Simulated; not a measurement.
**C2H3FO2: a few dozen steps of dynamics**

What does C2H3FO2 do in its first 30 fs with a Langevin thermostat, with the temperature set to 700 K?

The runs use an electronic-structure code, Gaussian basis; revPBE/def2-SVP.

### 1 The relaxed structure

The structure was relaxed beforehand with PBE0-D4 in a triple-zeta def2 set.

8 atoms, charge 0, spin multiplicity 1.

Atoms are counted from 1 here; the program's logs count them from 0.

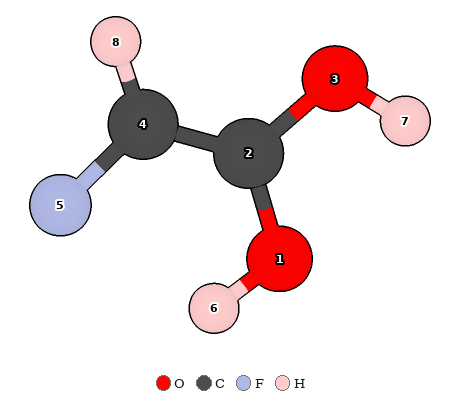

The geometry (oxygen red, carbon dark grey, fluorine light blue, hydrogen pink); atoms are numbered from 1 in the order of the file.

### 2 The run

The input, in.yaml:

```yaml
crystal:
  periodic: [false, false, false]
  atoms:
    - {symbol: O, position_ang: [0.569658, 1.262114, 0.088765]}
    - {symbol: C, position_ang: [0.234679, -0.039208, 0.189305]}
    - {symbol: O, position_ang: [1.090496, -0.747596, 0.937242]}
    - {symbol: C, position_ang: [-0.844568, -0.579446, -0.367020]}
    - {symbol: F, position_ang: [-1.690720, 0.246585, -1.036572]}
    - {symbol: H, position_ang: [-0.066459, 1.695170, -0.493018]}
    - {symbol: H, position_ang: [1.932225, -0.278874, 0.949408]}
    - {symbol: H, position_ang: [-1.133211, -1.615845, -0.323912]}
basis:
  gaussian: {orbitals: def2-SVP}
magnetization: {spin_polarized: true, initial_magnetization: 0}
hamiltonian: {xc: {name: revPBE}}
md: {timestep: 1 fs, n_steps: 30, ensemble: nvt_langevin, temperature: 700, initial_velocities: maxwell_boltzmann, friction: 0.01, seed: 623}
```

On the command line:

```sh
dft run in.yaml --threads 2 --pin off --events-out ev --progress --plain --max-ram 4352MiB
```

What it wrote, cut to the lines that bear on the results:

```text
Functional definition: revPBE
  name "revPBE"
  cite "Zhang & Yang, Phys. Rev. Lett. 80, 890 (1998) doi:10.1103/PhysRevLett.80.890"
  cite "Perdew, Burke & Ernzerhof, Phys. Rev. Lett. 77, 3865 (1996) doi:10.1103/PhysRevLett.77.3865"
[...]
924 factors; their error is unknown
[...]
mean field -8923.13214572 eV, -327.9190580389 hartree, gradient 5.6e-5 eV, S^2 0.000000; 0 other end points of the search recorded, 0 dependent functions left out
[...]
reference -8923.13217319 eV, -327.9190590484 hartree; 20, 20 occupied and 65, 65 virtual orbitals, 924 factors
md step     0: t =     0.00 fs  T =   612.5 K  F+E_penalty+E_count = -8923.13214572 eV  E_kin = 0.633374 eV  (31 SCF iters)
[...]
md step     7: t =     7.00 fs  T =   409.6 K  F+E_penalty+E_count = -8922.77463836 eV  E_kin = 0.423520 eV  (34 SCF iters)
[...]
md step    14: t =    14.00 fs  T =   361.9 K  F+E_penalty+E_count = -8922.82922863 eV  E_kin = 0.374273 eV  (34 SCF iters)
[...]
md step    21: t =    21.00 fs  T =   448.2 K  F+E_penalty+E_count = -8922.90686323 eV  E_kin = 0.463435 eV  (34 SCF iters)
[...]
md step    28: t =    28.00 fs  T =   413.1 K  F+E_penalty+E_count = -8922.80595677 eV  E_kin = 0.427185 eV  (34 SCF iters)
[...]
md step    29: t =    29.00 fs  T =   425.1 K  F+E_penalty+E_count = -8922.80893931 eV  E_kin = 0.439537 eV  (34 SCF iters)
[...]
md step    30: t =    30.00 fs  T =   537.7 K  F+E_penalty+E_count = -8922.97915722 eV  E_kin = 0.556027 eV  (33 SCF iters)
Total energy: -8922.97918543 eV, -327.9134368521 hartree
Atom 0 at     0.667516     1.206989     0.019019 Å, force     0.824624    -1.244696     1.211858 eV/Å
Atom 1 at     0.227823    -0.096058     0.156255 Å, force    -0.496203     0.427042     0.077510 eV/Å
Atom 2 at     0.990915    -0.788779     1.055632 Å, force    -0.664846    -0.354338    -0.577543 eV/Å
Atom 3 at    -0.924996    -0.530834    -0.486056 Å, force     0.667969    -1.847956     1.316481 eV/Å
Atom 4 at    -1.682729     0.404178    -1.130393 Å, force     0.060702     0.127331    -0.290493 eV/Å
Atom 5 at     0.117356     1.583873    -0.647179 Å, force    -1.065652     0.990624    -1.344902 eV/Å
Atom 6 at     1.782684    -0.261674     1.279101 Å, force    -0.117036     0.134524    -0.268755 eV/Å
Atom 7 at    -1.385468    -1.597093    -0.408049 Å, force     0.790442     1.767469    -0.124157 eV/Å
Dipole moment:     0.253670     0.119199     0.030450 e Å
```

It took 32 s on 2 threads of INTEL XEON PLATINUM 8581C at 2.30GHz, shared host.

### 3 Frames and traces

One row in 2; energies are counted from the first frame:

| time (fs) | T (K) | potential (meV) | O1–H6 (Å) |
| --- | --- | --- | --- |
| 0.0 | 612 | 0.0 | 0.965 |
| 2.0 | 441 | 185.8 | 0.920 |
| 4.0 | 508 | 186.7 | 0.983 |
| 6.0 | 375 | 387.3 | 1.047 |
| 8.0 | 479 | 244.0 | 1.005 |
| 10.0 | 508 | 189.5 | 0.921 |
| 12.0 | 427 | 195.8 | 0.948 |
| 14.0 | 362 | 302.9 | 1.050 |
| 16.0 | 316 | 368.3 | 1.069 |
| 18.0 | 464 | 217.2 | 0.967 |
| 20.0 | 393 | 330.8 | 0.899 |
| 22.0 | 428 | 259.6 | 0.989 |
| 24.0 | 178 | 524.2 | 1.064 |
| 26.0 | 431 | 304.1 | 1.021 |
| 28.0 | 413 | 326.2 | 0.918 |
| 30.0 | 538 | 153.0 | 0.943 |

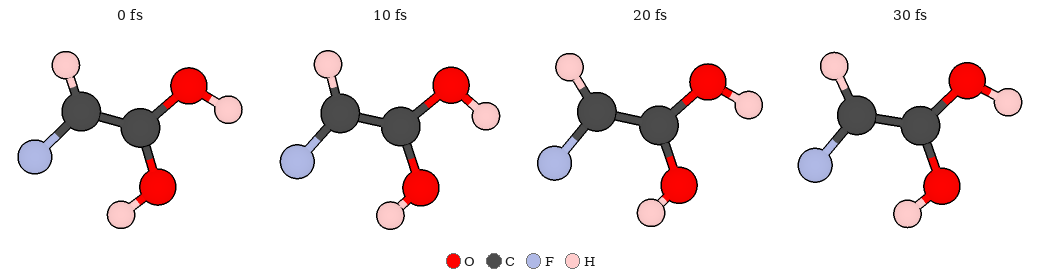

Four frames; sticks are those of the first frame.

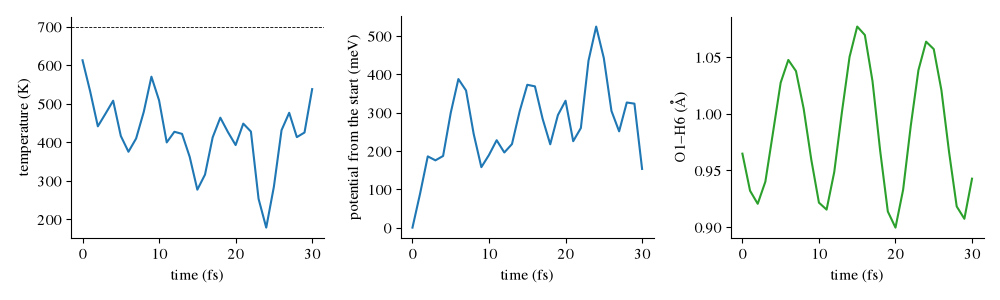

Temperature (the set value dashed), potential energy and the bond that swings most.

Positions (Å) and forces (eV/Å) at 30.0 fs:

```xyz
8

O     0.668    1.207    0.019    0.825   -1.245    1.212
C     0.228   -0.096    0.156   -0.496    0.427    0.078
O     0.991   -0.789    1.056   -0.665   -0.354   -0.578
C    -0.925   -0.531   -0.486    0.668   -1.848    1.316
F    -1.683    0.404   -1.130    0.061    0.127   -0.290
H     0.117    1.584   -0.647   -1.066    0.991   -1.345
H     1.783   -0.262    1.279   -0.117    0.135   -0.269
H    -1.385   -1.597   -0.408    0.790    1.767   -0.124
```

### 4 Outcome

| quantity | value |
| --- | --- |
| length | 30 steps of 1.0 fs |
| temperature, first and last frame | 612, 538 K |
| temperature, second half | mean 385 K, from 178 to 538 K |
| swing of the potential | 524 meV |
| range of O1–H6 | 0.899 to 1.077 Å |

In words: The temperature starts at 612 K and ranges from 178 to 612 K; in so small a system it swings widely. The first value differs from the one set because the log counts other degrees of freedom than the draw of velocities did. O1–H6 swings most, by 0.18 Å; no bond breaks. A run of 30 fs gives no averages.

Hardware used: 2 threads of Intel Xeon Platinum 8581C. The machine was shared, and the program was a development build.
